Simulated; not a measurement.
# C3H9NO: a spread of methods and bases, part 2 of 2

Gaussian basis; the settings change from run to run.

### Step 7. CCSD(T)/6-31G

Options: unrestricted orbitals, relativity set to scalar, 4 DIIS vectors.

Input file in.yaml:

```yaml
crystal:
  periodic: [false, false, false]
  atoms:
    - {symbol: C, position_ang: [-1.718765, 0.317726, 0.512547]}
    - {symbol: C, position_ang: [-0.334776, 0.537408, -0.047667]}
    - {symbol: O, position_ang: [0.364832, 1.417912, 0.799077]}
    - {symbol: C, position_ang: [0.448756, -0.760485, -0.181435]}
    - {symbol: N, position_ang: [1.818585, -0.447237, -0.566473]}
    - {symbol: H, position_ang: [-2.303255, -0.338874, -0.136714]}
    - {symbol: H, position_ang: [-2.245420, 1.268858, 0.604243]}
    - {symbol: H, position_ang: [-1.656175, -0.133369, 1.506012]}
    - {symbol: H, position_ang: [-0.424911, 0.984232, -1.054541]}
    - {symbol: H, position_ang: [1.299549, 1.263521, 0.594586]}
    - {symbol: H, position_ang: [0.475915, -1.244250, 0.799840]}
    - {symbol: H, position_ang: [-0.069135, -1.438976, -0.873952]}
    - {symbol: H, position_ang: [2.447909, -1.212833, -0.370813]}
    - {symbol: H, position_ang: [1.883792, -0.242732, -1.555809]}
basis:
  gaussian: {orbitals: 6-31G}
magnetization: {spin_polarized: true, initial_magnetization: 0}
hamiltonian: {xc: {name: HF}, pseudopotentials: {relativity: scalar}}
correlation: {method: ccsd_t, diis_vectors: 4}
```

Run with:

```
> dft run in.yaml --threads 4 --pin off --events-out ev --progress --plain --max-ram 10444MiB
```

The log of the run, shortened:

```text
Functional definition: HF
  name "HF"
  cite "Fock, Z. Phys. 61, 126 (1930) doi:10.1007/BF01340294"
  parent pbe
[...]
876 factors; integrals over basis functions are off by at most 2.3e-4 eV
[...]
mean field -6752.58242430 eV, -248.1528270283 hartree, gradient 3.6e-6 eV, S^2 0.000000; 0 other end points of the search recorded, 0 dependent functions left out
5 core orbitals not correlated: weight in the atoms' cores, before any rotation towards them, 1.000 or more for the frozen orbitals, at most 0.000 for the correlated occupied ones
reference -6752.58242430 eV, -248.1528270283 hartree; 16, 16 occupied and 42, 42 virtual orbitals, 876 factors
second order -13.74948955 eV of doubles, -0.00000000 eV of singles
cycle   1  -14.48781883 eV  change   -7.4e-1 eV  update   8.5e-2
[...]
cycle  10  -15.06618142 eV  change   -1.9e-5 eV  update   5.6e-6
perturbative correction -0.31488573 eV, -0.0115718372 hartree
Total energy: -6767.96349146 eV, -248.7180708206 hartree
Relativity: scalar
```

Run time: 1.9 s. Hardware: 4 threads of AMD EPYC 9R45, shared host.

⟨S²⟩ 0.000, T1 0.008.

### Step 8. B2GP-PLYP/cc-pVTZ

This run has atoms shaken by 0.03 Å.

Input file in.yaml:

```yaml
crystal:
  periodic: [false, false, false]
  atoms:
    - {symbol: C, position_ang: [-1.686361, 0.342355, 0.512104]}
    - {symbol: C, position_ang: [-0.301586, 0.555020, -0.038984]}
    - {symbol: O, position_ang: [0.329946, 1.357088, 0.777191]}
    - {symbol: C, position_ang: [0.441410, -0.791577, -0.172021]}
    - {symbol: N, position_ang: [1.823266, -0.445112, -0.540537]}
    - {symbol: H, position_ang: [-2.305490, -0.271907, -0.134048]}
    - {symbol: H, position_ang: [-2.281279, 1.240267, 0.667597]}
    - {symbol: H, position_ang: [-1.671512, -0.121014, 1.504359]}
    - {symbol: H, position_ang: [-0.428321, 0.948901, -1.050927]}
    - {symbol: H, position_ang: [1.305385, 1.247866, 0.630993]}
    - {symbol: H, position_ang: [0.489701, -1.213499, 0.828349]}
    - {symbol: H, position_ang: [-0.060238, -1.394404, -0.835658]}
    - {symbol: H, position_ang: [2.437952, -1.224615, -0.356033]}
    - {symbol: H, position_ang: [1.901547, -0.234063, -1.538111]}
basis:
  gaussian: {orbitals: cc-pVTZ}
hamiltonian: {xc: {name: B2GP-PLYP}}
output: {forces: true}
```

Same command.

The log of the run, shortened:

```text
Functional definition: B2GP-PLYP
  name "B2GP-PLYP"
  cite "Karton, Tarnopolsky, Lamère, Schatz & Martin, J. Phys. Chem. A 112, 12868 (2008) doi:10.1021/jp801805p"
  cite "Becke, Phys. Rev. A 38, 3098 (1988) doi:10.1103/PhysRevA.38.3098"
  cite "Lee, Yang & Parr, Phys. Rev. B 37, 785 (1988) doi:10.1103/PhysRevB.37.785"
[...]
1569 factors; integrals over basis functions are off by at most 1.3e-3 eV
[...]
mean field -6779.15370115 eV, -249.1293034417 hartree, gradient 6.5e-6 eV, S^2 0.000000; 0 other end points of the search recorded, 0 dependent functions left out
5 core orbitals not correlated: weight in the atoms' cores, before any rotation towards them, 1.000 or more for the frozen orbitals, at most 0.000 for the correlated occupied ones
reference -6779.15382673 eV, -249.1293080569 hartree; 16, 16 occupied and 255, 255 virtual orbitals, 1569 factors
[...]
Atom 4 at     1.823266    -0.445112    -0.540537 Å, force     0.081795    -0.229031    -0.480969 eV/Å
Atom 5 at    -2.305490    -0.271907    -0.134048 Å, force     0.106104    -0.275355    -0.150839 eV/Å
Atom 6 at    -2.281279     1.240267     0.667597 Å, force     0.446722     0.384621    -0.245691 eV/Å
Atom 7 at    -1.671512    -0.121014     1.504359 Å, force     0.284911    -0.117674    -0.224915 eV/Å
Atom 8 at    -0.428321     0.948901    -1.050927 Å, force     0.192478     0.259072    -0.366731 eV/Å
Atom 9 at     1.305385     1.247866     0.630993 Å, force    -1.178118     0.055881     0.051508 eV/Å
Atom 10 at     0.489701    -1.213499     0.828349 Å, force    -0.150828    -0.276436    -0.065397 eV/Å
Atom 11 at    -0.060238    -1.394404    -0.835658 Å, force    -1.043641    -1.672848    -1.501044 eV/Å
Atom 12 at     2.437952    -1.224615    -0.356033 Å, force     0.066295     0.079120    -0.065325 eV/Å
Atom 13 at     1.901547    -0.234063    -1.538111 Å, force    -0.091507    -0.144742     0.495003 eV/Å
Dipole moment:     0.185667    -0.418539    -0.335251 e Å
```

Wall time 7 s (4 threads of AMD EPYC 9R45, shared host); peak memory 0.96 GiB.

Largest force 5.090 eV/Å, dipole 2.73 D.

### Step 9. wPBEh/aug-cc-pVTZ

This run has charge -1, multiplicity 2, a grid of angular degree 11.

Input file in.yaml:

```yaml
crystal:
  periodic: [false, false, false]
  atoms:
    - {symbol: C, position_ang: [-1.718765, 0.317726, 0.512547]}
    - {symbol: C, position_ang: [-0.334776, 0.537408, -0.047667]}
    - {symbol: O, position_ang: [0.364832, 1.417912, 0.799077]}
    - {symbol: C, position_ang: [0.448756, -0.760485, -0.181435]}
    - {symbol: N, position_ang: [1.818585, -0.447237, -0.566473]}
    - {symbol: H, position_ang: [-2.303255, -0.338874, -0.136714]}
    - {symbol: H, position_ang: [-2.245420, 1.268858, 0.604243]}
    - {symbol: H, position_ang: [-1.656175, -0.133369, 1.506012]}
    - {symbol: H, position_ang: [-0.424911, 0.984232, -1.054541]}
    - {symbol: H, position_ang: [1.299549, 1.263521, 0.594586]}
    - {symbol: H, position_ang: [0.475915, -1.244250, 0.799840]}
    - {symbol: H, position_ang: [-0.069135, -1.438976, -0.873952]}
    - {symbol: H, position_ang: [2.447909, -1.212833, -0.370813]}
    - {symbol: H, position_ang: [1.883792, -0.242732, -1.555809]}
basis:
  gaussian: {orbitals: aug-cc-pVTZ, final_grid: {core_spheres: 5, valence_spheres: 4, degree: 11}}
total_charge: -1
magnetization: {spin_polarized: true, initial_magnetization: 1}
hamiltonian: {xc: {name: wPBEh}}
```

Launched as before.

The log of the run, shortened:

```text
Functional definition: wPBEh
  name "wPBEh"
  cite "Heyd, Scuseria & Ernzerhof, J. Chem. Phys. 118, 8207 (2003) doi:10.1063/1.1564060"
  cite "Krukau, Vydrov, Izmaylov & Scuseria, J. Chem. Phys. 125, 224106 (2006) doi:10.1063/1.2404663"
  cite "Heyd & Scuseria, J. Chem. Phys. 120, 7274 (2004) doi:10.1063/1.1668634"
  cite "Ernzerhof & Perdew, J. Chem. Phys. 109, 3313 (1998) doi:10.1063/1.476928"
  cite "Perdew, Burke & Ernzerhof, Phys. Rev. Lett. 77, 3865 (1996) doi:10.1103/PhysRevLett.77.3865"
  parent pbe
[...]
1591 factors; their error is unknown
165 factors; integrals over basis functions are off by at most 1.1e-6 eV
[...]
mean field -6790.04150485 eV, -249.5294228478 hartree, gradient 4.7e-6 eV, S^2 0.750063; 10 other end points of the search recorded, 0 dependent functions left out
reference -6790.04153614 eV, -249.5294239975 hartree; 22, 21 occupied and 415, 416 virtual orbitals, 1591 factors
Total energy: -6790.04153614 eV, -249.5294239975 hartree
```

Wall time 26 s (4 threads of AMD EPYC 9R45, shared host); peak memory 3 GiB.

⟨S²⟩ 0.750.

### Step 10. PBE/cc-pVTZ-DK

This run has D3(BJ) with three-body dispersion.

Changes to in.yaml since step 9:

```diff
@@ -18,5 +18,4 @@
 basis:
-  gaussian: {orbitals: aug-cc-pVTZ, final_grid: {core_spheres: 5, valence_spheres: 4, degree: 11}}
-total_charge: -1
-magnetization: {spin_polarized: true, initial_magnetization: 1}
-hamiltonian: {xc: {name: wPBEh}}
+  gaussian: {orbitals: cc-pVTZ-DK}
+hamiltonian: {xc: {name: PBE}, dispersion: d3bjatm}
+output: {forces: true}
```

The command is unchanged.

The log of the run, shortened:

```text
Functional definition: PBE
  name "PBE"
  cite "Perdew, Burke & Ernzerhof, Phys. Rev. Lett. 77, 3865 (1996) doi:10.1103/PhysRevLett.77.3865"
  parent pbe
[...]
1380 factors; their error is unknown
[...]
mean field -6792.35322780 eV, -249.6143770991 hartree, gradient 2.8e-5 eV, S^2 0.000000; 0 other end points of the search recorded, 0 dependent functions left out
[...]
reference -6792.35327015 eV, -249.6143786558 hartree; 21, 21 occupied and 255, 255 virtual orbitals, 1380 factors
Total energy: -6792.61710843 eV, -249.6240745334 hartree
Relativity: scalar
Atom 0 at    -1.718765     0.317726     0.512547 Å, force    -0.057523    -0.002886     0.000568 eV/Å
Atom 1 at    -0.334776     0.537408    -0.047667 Å, force    -0.086966    -0.118614    -0.113585 eV/Å
Atom 2 at     0.364832     1.417912     0.799077 Å, force    -0.253059     0.482081     0.495605 eV/Å
[...]
Atom 4 at     1.818585    -0.447237    -0.566473 Å, force     0.161667     0.334435     0.231679 eV/Å
Atom 5 at    -2.303255    -0.338874    -0.136714 Å, force    -0.115793    -0.125062    -0.123396 eV/Å
Atom 6 at    -2.245420     1.268858     0.604243 Å, force    -0.108821     0.180650     0.020257 eV/Å
Atom 7 at    -1.656175    -0.133369     1.506012 Å, force     0.013475    -0.086161     0.193458 eV/Å
Atom 8 at    -0.424911     0.984232    -1.054541 Å, force    -0.043518     0.069373    -0.257907 eV/Å
Atom 9 at     1.299549     1.263521     0.594586 Å, force     0.498142    -0.132208    -0.150573 eV/Å
Atom 10 at     0.475915    -1.244250     0.799840 Å, force     0.001473    -0.088456     0.194008 eV/Å
Atom 11 at    -0.069135    -1.438976    -0.873952 Å, force    -0.137622    -0.158645    -0.140783 eV/Å
Atom 12 at     2.447909    -1.212833    -0.370813 Å, force     0.218252    -0.264720     0.048939 eV/Å
Atom 13 at     1.883792    -0.242732    -1.555809 Å, force     0.021851     0.047180    -0.344575 eV/Å
Dipole moment:     0.161784    -0.447135    -0.355918 e Å
```

It took 1.4 s on 4 threads of AMD EPYC 9R45, shared host.

Largest force 0.736 eV/Å, dipole 2.85 D.

### Step 11. All runs side by side

| level | charge | multiplicity | geometry | functions | energy (eV) | time |
| --- | --- | --- | --- | --- | --- | --- |
| B3LYP5/pcseg-2 | 0 | 1 | relaxed | 276 | -6793.795 | 1.1 s |
| B97/def2-mTZVPP | 0 | 1 | relaxed | 150 | -6795.015 | 6 s |
| BLYP/aug-cc-pVDZ | 0 | 1 | relaxed | 196 | -6793.310 | 1.4 s |
| revPBE0/ANO-RCC-VTZP | 0 | 1 | relaxed | 276 | -6798.411 | 7 s |
| MP2/def2-TZVPD | 0 | 1 | shaken | 269 | -6781.002 | 6 s |
| CCSD(T)/6-31G | 0 | 1 | relaxed | 63 | -6767.963 | 1.9 s |
| B2GP-PLYP/cc-pVTZ | 0 | 1 | shaken | 276 | -6790.193 | 7 s |
| wPBEh/aug-cc-pVTZ | -1 | 2 | relaxed | 437 | -6790.042 | 26 s |
| PBE/cc-pVTZ-DK | 0 | 1 | relaxed | 276 | -6792.617 | 1.4 s |

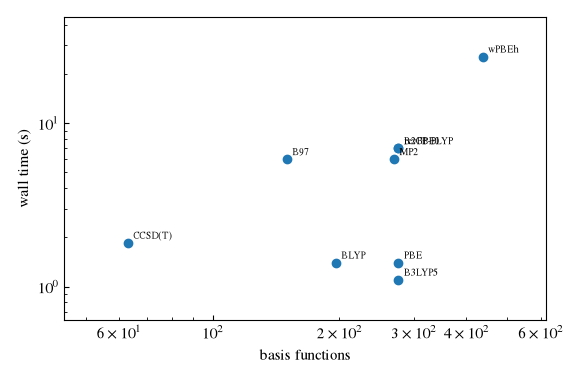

Wall time against the number of basis functions (shared host).

### Step 12. Results

What follows sums up all 2 parts.

| quantity | value |
| --- | --- |
| runs | 9 |
| quickest | B3LYP5/pcseg-2, 1.1 s |
| slowest | wPBEh/aug-cc-pVTZ, 26 s |
| spread of total energies, same state and geometry | 30.4 eV |
| dipole, same state and geometry | 2.85 to 3.00 D |

**Reading.** wPBEh/aug-cc-pVTZ took 23 times as long as B3LYP5/pcseg-2. The jobs differ in tasks and options as well as level. The totals spread over 30 eV; they can't be compared across methods or bases. At the PBE0-D4/def2-TZVP geometry and in the same state, the sound runs without point charges leave forces up to 1.11 eV/Å (BLYP/aug-cc-pVDZ), against 5.1 eV/Å where the atoms were moved. At that geometry and state the dipole changes by 5 % between the lowest and highest value.
